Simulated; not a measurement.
# V_F (+1) in a 64-atom cell of BaSnF6 (R-3)

Aim: the structure, spin and electronic states of V_F in BaSnF6 (R-3) with charge +1. The model is a cell of 64 host atoms with 1 F taken out.

Main program and level: unnamed code; plane-wave PAW DFT, LDA; relaxation and single points of a defect supercell at fixed charge in a uniform background.

## (1) Set-up

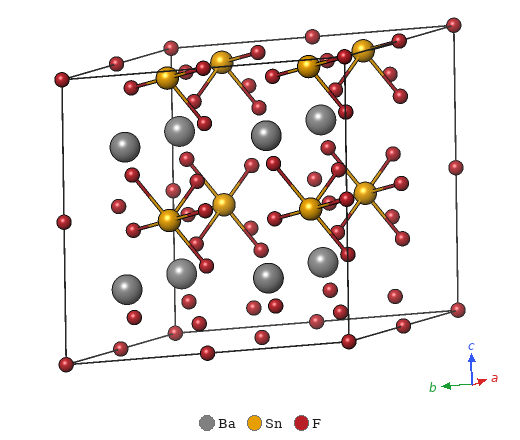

Start, viewed from a free direction; barium grey, tin orange, fluorine red. Bonds to atoms that aren't drawn are left out. Some periodic images of atoms are drawn too.

The cell holds 63 atoms: 8 Ba, 8 Sn and 47 F. Cell: a = 9.621 Å, b = 9.621 Å, c = 9.621 Å, α = 97.2°, β = 97.2°, γ = 97.2°. It derives from BaSnF6 (space group R-3). Nearest the centre at fractional (0.634, 0.577, 0.283): Sn50 at 1.97 Å, F51 at 2.66 Å, F55 at 2.66 Å, Ba56 at 2.72 Å, F38 at 2.72 Å, F21 at 2.72 Å, F7 at 2.77 Å, Ba49 at 2.83 Å. The cell carries charge +1.

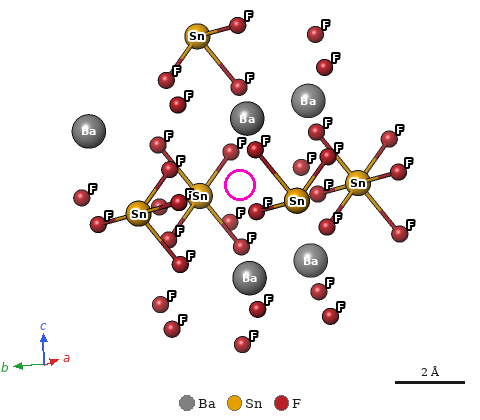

The atoms within 5 Å of the centre. A ring marks the centre wherever it is empty. Bonds to atoms that aren't drawn are left out.

The host's dielectric constants go in as inputs: (2.53, 2.53, 2.65) for the electrons alone, (8.72, 8.72, 8.58) with the ions, computed on the host (DFPT, LDA).

The cell's shortest repeat is 9.6 Å.

## (2) Relaxation, LDA

Each atom starts 0.03 Å or so off its site in a random direction. Forces are taken at the zone centre alone. The cell holds 1 electron fewer than the neutral one, with a uniform background that keeps it neutral on the whole.

qp1.relax/input.yaml

```yaml
crystal:
  lattice:
    - [7.21726092, 4.1668875, 4.80695195]
    - [-7.21726092, 4.1668875, 4.80695195]
    - [0.0, -8.3337751, 4.80695187]
  atoms:
    - { symbol: Ba, position: [0.0, 0.0, 0.0] }
    - { symbol: Sn, position: [0.25, 0.25, 0.25] }
    - { symbol: F, position: [0.13394895, 0.07730371, 0.28328104] }
    - { symbol: F, position: [0.28328104, 0.13394895, 0.07730371] }
    - { symbol: F, position: [0.42269629, 0.21671896, 0.36605105] }
    - { symbol: F, position: [0.21671896, 0.36605105, 0.42269629] }
    - { symbol: F, position: [0.36605105, 0.42269629, 0.21671896] }
    - { symbol: F, position: [0.07730371, 0.28328104, 0.13394895] }
    - { symbol: Ba, position: [0.0, 0.0, 0.5] }
    - { symbol: Sn, position: [0.25, 0.25, 0.75] }
    - { symbol: F, position: [0.13394895, 0.07730371, 0.78328104] }
    - { symbol: F, position: [0.28328104, 0.13394895, 0.57730371] }
    - { symbol: F, position: [0.42269629, 0.21671896, 0.86605105] }
    - { symbol: F, position: [0.21671896, 0.36605105, 0.92269629] }
    - { symbol: F, position: [0.36605105, 0.42269629, 0.71671896] }
    - { symbol: F, position: [0.07730371, 0.28328104, 0.63394895] }
    - { symbol: Ba, position: [0.0, 0.5, 0.0] }
    - { symbol: Sn, position: [0.25, 0.75, 0.25] }
    - { symbol: F, position: [0.13394895, 0.57730371, 0.28328104] }
    - { symbol: F, position: [0.28328104, 0.63394895, 0.07730371] }
    - { symbol: F, position: [0.42269629, 0.71671896, 0.36605105] }
    - { symbol: F, position: [0.21671896, 0.86605105, 0.42269629] }
    - { symbol: F, position: [0.36605105, 0.92269629, 0.21671896] }
    - { symbol: F, position: [0.07730371, 0.78328104, 0.13394895] }
    - { symbol: Ba, position: [0.0, 0.5, 0.5] }
    - { symbol: Sn, position: [0.25, 0.75, 0.75] }
    - { symbol: F, position: [0.13394895, 0.57730371, 0.78328104] }
    - { symbol: F, position: [0.28328104, 0.63394895, 0.57730371] }
    - { symbol: F, position: [0.42269629, 0.71671896, 0.86605105] }
    - { symbol: F, position: [0.21671896, 0.86605105, 0.92269629] }
    - { symbol: F, position: [0.36605105, 0.92269629, 0.71671896] }
    - { symbol: F, position: [0.07730371, 0.78328104, 0.63394895] }
    - { symbol: Ba, position: [0.5, 0.0, 0.0] }
    - { symbol: Sn, position: [0.75, 0.25, 0.25] }
    - { symbol: F, position: [0.63394895, 0.07730371, 0.28328104] }
    - { symbol: F, position: [0.78328104, 0.13394895, 0.07730371] }
    - { symbol: F, position: [0.92269629, 0.21671896, 0.36605105] }
    - { symbol: F, position: [0.71671896, 0.36605105, 0.42269629] }
    - { symbol: F, position: [0.86605105, 0.42269629, 0.21671896] }
    - { symbol: F, position: [0.57730371, 0.28328104, 0.13394895] }
    - { symbol: Ba, position: [0.5, 0.0, 0.5] }
    - { symbol: Sn, position: [0.75, 0.25, 0.75] }
    - { symbol: F, position: [0.63394895, 0.07730371, 0.78328104] }
    - { symbol: F, position: [0.78328104, 0.13394895, 0.57730371] }
    - { symbol: F, position: [0.92269629, 0.21671896, 0.86605105] }
    - { symbol: F, position: [0.71671896, 0.36605105, 0.92269629] }
    - { symbol: F, position: [0.86605105, 0.42269629, 0.71671896] }
    - { symbol: F, position: [0.57730371, 0.28328104, 0.63394895] }
    - { symbol: Ba, position: [0.5, 0.5, 0.0] }
    - { symbol: Sn, position: [0.75, 0.75, 0.25] }
    - { symbol: F, position: [0.78328104, 0.63394895, 0.07730371] }
    - { symbol: F, position: [0.92269629, 0.71671896, 0.36605105] }
    - { symbol: F, position: [0.71671896, 0.86605105, 0.42269629] }
    - { symbol: F, position: [0.86605105, 0.92269629, 0.21671896] }
    - { symbol: F, position: [0.57730371, 0.78328104, 0.13394895] }
    - { symbol: Ba, position: [0.5, 0.5, 0.5] }
    - { symbol: Sn, position: [0.75, 0.75, 0.75] }
    - { symbol: F, position: [0.63394895, 0.57730371, 0.78328104] }
    - { symbol: F, position: [0.78328104, 0.63394895, 0.57730371] }
    - { symbol: F, position: [0.92269629, 0.71671896, 0.86605105] }
    - { symbol: F, position: [0.71671896, 0.86605105, 0.92269629] }
    - { symbol: F, position: [0.86605105, 0.92269629, 0.71671896] }
    - { symbol: F, position: [0.57730371, 0.78328104, 0.63394895] }
  host:
    repeats: [2, 2, 2]
    atoms:
      - { symbol: Ba, position: [0.0, 0.0, 0.0] }
      - { symbol: Sn, position: [0.5, 0.5, 0.5] }
      # ... 6 more atoms of the perfect host
total_charge: 1
basis:
  ecutwfc: 420
  xc_grid: 2
hamiltonian:
  xc: lda
kpoints:
  mp_grid: { grid: [1, 1, 1] }
scf:
  occupations: { method: fixed }
  max_iter: 60
output:
  forces: true
  charged_corrections:
    epsilon: [2.53, 2.53, 2.65]
    static_epsilon: [8.72, 8.72, 8.58]
    defect_position: [0.635119, 0.58194, 0.284689]
relax:
  f_tol: 0.02
  max_steps: 80
  random_displacement: { amplitude: 0.03, seed: 2701 }
checkpoint:
  write: "../qp1.relax.run"
  compress: false
  write_wavefunctions: true
  write_every: 100000
```

Started as:

```console
> dft run input.yaml --threads 4 --pin off --max-ram 6594MiB --backend cpu --events-out ev --progress --plain --runs-dir out
```

Numbers of over 12 decimals in the logs are rounded to 6 here.

The log of the run:

```text
[... repeated set-up lines and file paths are left out, and long positions are rounded to six places ...]
Engine: dft, aarch64-unknown-linux-gnu
Pseudopotentials: kind: paw
Pseudopotential: Ba, paw, valence charge 10, recommended cutoff 420 eV (normal), Ba.paw
Pseudopotential: Sn, paw, valence charge 14, recommended cutoff 420 eV (normal), Sn.paw
Pseudopotential: F, paw, valence charge 7, recommended cutoff 420 eV (normal), F.paw
Functional definition: SPW92
  exchange = slater_x
  correlation = pw_c
Crystal: 63 atoms, lattice volume = 867.372 Å³
Basis set: ecut = 420 eV, 16907 PW (Γ), exchange–correlation on 144×144×144 points (8 copies of the dense FFT grid, shifted against one another)
Bands: 323, of which v1, the nominal top of the filled ones, is band 260 counted from 1 (259 counted from 0)
Symmetry: 1 space group operations
k-points: 1
Non-local potential: Ba, projectors of the file, l = 0: 3, l = 1: 2, l = 2: 2, l = 3: 2
Non-local potential: Sn, projectors of the file, l = 0: 2, l = 1: 2, l = 2: 2, l = 3: 2
Non-local potential: F, projectors of the file, l = 0: 2, l = 1: 2, l = 2: 1
PAW form: soft (Blöchl's): semilocal exchange-correlation on the pseudo side does not see the compensation charge
PAW frozen core: Ba, regenerated for the run's functional, and the local potential with it (the file was generated under x = pbe(κ = 0.804, μ = 0.219515), c = pbe(β = 0.066725))
PAW frozen core: Sn, regenerated for the run's functional, and the local potential with it (the file was generated under x = pbe(κ = 0.804, μ = 0.219515), c = pbe(β = 0.066725))
PAW frozen core: F, regenerated for the run's functional, and the local potential with it (the file was generated under x = pbe(κ = 0.804, μ = 0.219515), c = pbe(β = 0.066725))
PAW one-centre angular grid: Ba, 194 points (default); XC on 64 Gauss nodes
PAW one-centre angular grid: Sn, 590 points (default); XC on 64 Gauss nodes
PAW one-centre angular grid: F, 110 points (default); XC on 64 Gauss nodes
Initial density: superposition of atomic densities (neutral atoms scaled as one to the charged cell's electrons: chi_scale 0, normalization atom), corrected by the library's trained network
Initial wavefunctions: pseudopotential atomic-orbital guess
Functional: x = slater, c = lda
SCF iter   1: F=—  HF=-130649.430503 eV  |F-HF|=—  |Δ(HF+E_count)|=         —  Δρ=1.56e-2  dr2=2.25e0  ethr=1.77e-3  ⟨swp⟩=4.0  Hψ=1095  notcnv=0  defer=60
preconditioner: auto → Resta (q_TF=auto, 2.505 Å⁻¹)  ε∞=3.4  [insulator: Δε(μ)=3.361 eV  Ē_g=18.741 eV  n_scr=212 (ndim 8)  ℏωp=28.8 eV  f_vac=0.042  ε∞_Penn≈3.4]
SCF iter   2: F=—  HF=-130648.795062 eV  |F-HF|=—  |Δ(HF+E_count)|=   6.35e-1  Δρ=5.00e-3  dr2=3.68e-1  ethr=4.32e-4  ⟨swp⟩=3.0  Hψ=602  notcnv=0  defer=61
SCF iter   3: F=—  HF=-130648.686125 eV  |F-HF|=—  |Δ(HF+E_count)|=   1.09e-1  Δρ=2.42e-3  dr2=1.20e-1  ethr=7.07e-5  ⟨swp⟩=4.0  Hψ=486  notcnv=0  defer=61
SCF iter   4: F=—  HF=-130648.640989 eV  |F-HF|=—  |Δ(HF+E_count)|=   4.51e-2  Δρ=1.02e-3  dr2=8.64e-3  ethr=2.30e-5  ⟨swp⟩=4.0  Hψ=604  notcnv=0  defer=61
SCF iter   5: F=—  HF=-130648.641295 eV  |F-HF|=—  |Δ(HF+E_count)|=   3.06e-4  Δρ=6.52e-4  dr2=2.83e-3  ethr=1.66e-6  ⟨swp⟩=3.0  Hψ=657  notcnv=0  defer=61
SCF iter   6: F=—  HF=-130648.640736 eV  |F-HF|=—  |Δ(HF+E_count)|=   5.59e-4  Δρ=1.44e-4  dr2=1.45e-4  ethr=5.44e-7  ⟨swp⟩=2.0  Hψ=522  notcnv=0  defer=61
SCF iter   7: F=—  HF=-130648.640768 eV  |F-HF|=—  |Δ(HF+E_count)|=   3.14e-5  Δρ=7.65e-5  dr2=3.52e-5  ethr=2.79e-8  ⟨swp⟩=2.0  Hψ=508  notcnv=0  defer=61
SCF iter   8: F=-130648.640763 eV  HF=-130648.640766 eV  |F-HF|=2.71e-6  |Δ(HF+E_count)|=   2.12e-6  Δρ=3.15e-5  dr2=6.29e-6  ethr=1.92e-9  ⟨swp⟩=5.0  Hψ=1146  notcnv=0
SCF 1 converged in 8 iterations: F = -130648.640763 eV  dr2 = 6.29e-6
  greatest PAW one-centre occupation: 0.999 electrons in one spin orbital (limit 2), on the Sn atom at site 1 (counted from 0), in its partial waves of l = 2
relax step   1: F+E_penalty+E_count = -130648.64076295 eV  Δ(F+E_penalty+E_count) = +0.000e0 eV  max|allowed force component| = 2.661e0 eV/Å  Δτ_max = 0.0000 Å  (8 SCF iters, dr2 threshold 1.00e-5 eV, accepted)
[... the SCF cycles and remarks between the steps are left out from here to the last step ...]
relax step   2: F+E_penalty+E_count = -130649.70512346 eV  Δ(F+E_penalty+E_count) = -1.064e0 eV  max|allowed force component| = 8.401e-1 eV/Å  Δτ_max = 0.1950 Å  (7 SCF iters, dr2 threshold 1.00e-4 eV, accepted)
relax step   3: F+E_penalty+E_count = -130649.99882007 eV  Δ(F+E_penalty+E_count) = -2.937e-1 eV  max|allowed force component| = 5.078e-1 eV/Å  Δτ_max = 0.1086 Å  (6 SCF iters, dr2 threshold 4.41e-5 eV, accepted)
relax step   4: F+E_penalty+E_count = -130650.08146349 eV  Δ(F+E_penalty+E_count) = -8.264e-2 eV  max|allowed force component| = 8.092e-2 eV/Å  Δτ_max = 0.1298 Å  (6 SCF iters, dr2 threshold 2.57e-5 eV, accepted)
relax step   5: F+E_penalty+E_count = -130650.09553653 eV  Δ(F+E_penalty+E_count) = -1.407e-2 eV  max|allowed force component| = 3.129e-2 eV/Å  Δτ_max = 0.0644 Å  (7 SCF iters, dr2 threshold 4.09e-7 eV, accepted)
relax step   6: F+E_penalty+E_count = -130650.09684236 eV  Δ(F+E_penalty+E_count) = -1.306e-3 eV  max|allowed force component| = 2.121e-2 eV/Å  Δτ_max = 0.0169 Å  (7 SCF iters, accepted)
SCF iter   1: F=—  HF=-130650.096328 eV  |F-HF|=—  |Δ(HF+E_count)|=         —  Δρ=7.21e-4  dr2=1.88e-3  ethr=4.20e-6  ⟨swp⟩=5.0  Hψ=704  notcnv=0  defer=61
SCF iter   2: F=—  HF=-130650.095729 eV  |F-HF|=—  |Δ(HF+E_count)|=   5.99e-4  Δρ=3.21e-4  dr2=3.34e-4  ethr=3.62e-7  ⟨swp⟩=2.0  Hψ=459  notcnv=0  defer=59
SCF iter   3: F=—  HF=-130650.095621 eV  |F-HF|=—  |Δ(HF+E_count)|=   1.09e-4  Δρ=7.62e-5  dr2=3.09e-5  ethr=6.41e-8  ⟨swp⟩=2.0  Hψ=500  notcnv=0  defer=54
SCF iter   4: F=—  HF=-130650.097198 eV  |F-HF|=—  |Δ(HF+E_count)|=   1.58e-3  Δρ=2.90e-5  dr2=5.26e-6  ethr=5.94e-9  ⟨swp⟩=2.0  Hψ=520  notcnv=0  defer=54
SCF iter   5: F=—  HF=-130650.097197 eV  |F-HF|=—  |Δ(HF+E_count)|=   8.82e-7  Δρ=6.64e-6  dr2=5.85e-7  ethr=1.01e-9  ⟨swp⟩=2.0  Hψ=510  notcnv=0  defer=54
SCF iter   6: F=-130650.097197 eV  HF=-130650.097197 eV  |F-HF|=4.71e-8  |Δ(HF+E_count)|=   1.07e-7  Δρ=3.36e-6  dr2=7.92e-8  ethr=1.92e-11  ⟨swp⟩=5.0  Hψ=1312  notcnv=0
SCF 7 converged in 6 iterations: F = -130650.097197 eV  dr2 = 7.92e-8
relax step   7: F+E_penalty+E_count = -130650.09719663 eV  Δ(F+E_penalty+E_count) = -3.543e-4 eV  max|allowed force component| = 2.086e-3 eV/Å  Δτ_max = 0.0100 Å  (6 SCF iters, accepted)
NSCF: frozen V_eff on 1 k-points
the band table was solved once a step of the walk had ended and its energy, with any forces and stress, was formed, with the checks that follow a solve (1415 applications of the Hamiltonian). They found nothing against the state; [...]
SCF converged after 6 iterations
Free energy (F): -130650.097197 eV
Harris-Foulkes:  -130650.097197 eV  (|F-HF|=4.71e-8)
Internal energy: -130650.097197 eV  (E = F + TS)
E sigma→0 (E₀):  -130650.097197 eV
Fermi energy:    3.808074 eV
--- Per-component energies (eV) ---
  E_band       = -2506.741127
  E_kinetic    = 12521.105117
  E_local      = -38197.527787  (includes V_loc(G=0)·N_el)
  E_nonlocal   = 3842.038932
  E_hartree    = 16190.474740
  E_xc         = -8000.601930
  E_vxc        = -6588.116948  (∫ρ·V_xc dr)
  E_paw        = -81339.566496  (= ΣΔE_a)
  E_vpaw       = -6465.288176  (= ΣTr[D̂ρ^β])
  E_aug_tail   = 0.094787  (compensation charges beyond the density's cutoff)
  E_ewald      = -35677.096701
  E_core_change = 10.982141  (= ΣΔE_core)
  E_smearing   = -0.000000  (= −TS)
  E_closure    = 0.000000  (closes the sum)
  E_deformation_potential = 15.426569  (in the stress; not in F)
  Σ components = -130650.097197   (vs F -130650.097197, Δ=0.00e0)
--- Forces (eV/Å), atoms counted from 1 ---
  atom   1  Ba    -0.00036977     0.00023303    -0.00022682
  atom   2  Sn     0.00048669    -0.00025327    -0.00107203
  [... 4 atoms left out ...]
  atom   7  F      0.00007275     0.00071882     0.00039673
  [... 13 atoms left out ...]
  atom  21  F      0.00026276     0.00064766     0.00054469
  [... 16 atoms left out ...]
  atom  38  F      0.00003651     0.00043895     0.00082031
  [... 10 atoms left out ...]
  atom  49  Ba    -0.00085462     0.00097743    -0.00087840
  atom  50  Sn     0.00032800     0.00208660     0.00158901
  atom  51  F      0.00014033    -0.00013790    -0.00100082
  atom  52  F      0.00042586     0.00069620     0.00008528
  atom  53  F     -0.00093924    -0.00036826    -0.00107694
  [... 1 atom left out ...]
  atom  55  F     -0.00110822     0.00057520    -0.00125906
  atom  56  Ba     0.00093177    -0.00057573     0.00023610
  [... 7 atoms left out ...]
  max |Σ_I F_I| component: 5.93e-5 eV/Å
--- Charged-cell corrections in eV (Makov–Payne, q = +1.000 e, ε = [8.720, 8.720, 8.580]) ---
  F (periodic)     = -130650.097197  (uncorrected; the corrections below are reported, never added to it)
  E_corr1          = +0.247676  (monopole, q²α_M/2ε̄L, of the cell on which ε is isotropic)
  F Makov-Payne    = -130649.849521  (F + E_corr1; no measured alignment; for a localised charge, not one spread in a band: unchecked)
  no potential alignment in this run, which stands beside a crystal: run the host's input off dft write-host-input, and read the two finished runs by dft place-levels (neither reads a slab, a wire or a sheet, whose cell leaves a vacuum)
--- Band table (eV) ---
  k-point 0: bands = ["-18.8268", "-18.7762", "-18.7164", "-18.6882", [... 315 left out ...] "15.5583", "15.6013", "15.7647", "15.8246"]
--- Relaxed structure (7 steps of the walk, 7 accepted, 0 SCFs on fresh bases) ---
  F+E_penalty+E_count = -130650.09719663 eV   max|allowed force component| = 2.086e-3 eV/Å
  atoms:
    - { symbol: Ba, position: [0.009536, 0.007877, -0.002659] }
    - { symbol: Sn, position: [0.255956, 0.253432, 0.253060] }
    [... 4 atoms left out ...]
    - { symbol: F, position: [0.375966, 0.426149, 0.221962] }
    [... 13 atoms left out ...]
    - { symbol: F, position: [0.424504, 0.708212, 0.362446] }
    [... 16 atoms left out ...]
    - { symbol: F, position: [0.707588, 0.380203, 0.407357] }
    [... 10 atoms left out ...]
    - { symbol: Ba, position: [0.491427, 0.494076, -0.010132] }
    - { symbol: Sn, position: [0.762427, 0.775108, 0.235770] }
    - { symbol: F, position: [0.767314, 0.617589, 0.092046] }
    - { symbol: F, position: [0.913720, 0.716382, 0.357364] }
    - { symbol: F, position: [0.711683, 0.857917, 0.413071] }
    [... 1 atom left out ...]
    - { symbol: F, position: [0.570730, 0.765218, 0.143715] }
    - { symbol: Ba, position: [0.496001, 0.499286, 0.511954] }
    [... 7 atoms left out ...]
```

It took 48 s on 4 threads of Arm Neoverse V1, shared host; peak memory 1.2 GiB; 3 min of CPU time.

Step by step:

```
step  energy less that of the first step (eV)  largest force component (eV/Å)
   1                                   0.0000                          2.6608
   2                                  -1.0644                          0.8401
   3                                  -1.3581                          0.5078
   4                                  -1.4407                          0.0809
   5                                  -1.4548                          0.0313
   6                                  -1.4561                          0.0212
   7                                  -1.4564                          0.0021
```

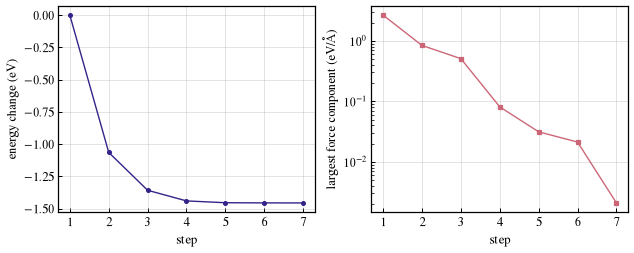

Energy and largest force along the relaxation.

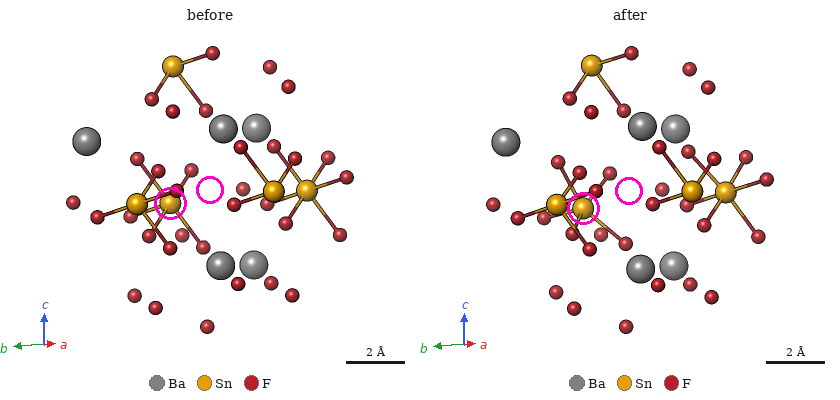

Before and after: the atoms that start within 5 Å of the centre. Sn50, which moves most, is ringed if it is among them. A ring with no atom in it marks the empty centre. Bonds to atoms that aren't drawn are left out.

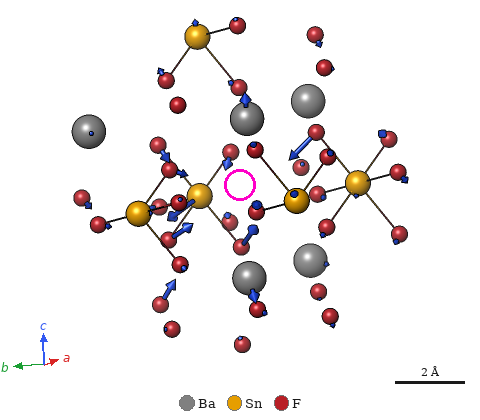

Displacements in the relaxation from the typed sites near the centre, exaggerated; the longest in the cell stands for 0.31 Å. A ring marks the centre wherever it is empty. Bonds to atoms that aren't drawn are left out.

The atoms that moved most (Å, from the sites as typed, ahead of the random displacement):

```csv
atom,dx,dy,dz,length
Sn50,-0.091,0.276,0.111,0.311
F51,0.003,-0.256,-0.086,0.270
F54,-0.079,0.155,0.163,0.238
F38,-0.168,0.150,-0.051,0.231
F55,0.083,-0.183,-0.073,0.213
F61,0.070,-0.153,0.030,0.171
Ba56,-0.023,-0.118,0.034,0.125
Ba49,-0.019,0.025,-0.119,0.124
```

The largest force component ends at 0.0021 eV/Å, within the tolerance of 0.02 eV/Å. The energy fell by 1.46 eV, counted from the randomly displaced start.

Neighbours of the ideal centre at the end:

```csv
atom,distance (Å)
Sn50,2.264
F51,2.414
F55,2.474
F38,2.493
F21,2.647
F7,2.671
F53,2.796
F52,2.814
Ba56,2.839
```

(Continued in part 2 of 2.)

[Logs are printed without paths, hosts, clocks, repeated set-up lines and the standing remarks that a program may print on its own settings, such as how far it seeks lower states.]

[Hosts, paths, dates, database ids (printed as entryN), source tags and the programs' standing remarks are cut or masked in the printed files.]

[A defect's name tells the site on which it was built; relaxed atoms can leave that site.]

[For some hosts the program warned that the k-mesh of the response run may be too coarse for force constants and the static dielectric constant; such warnings are not shown here.]
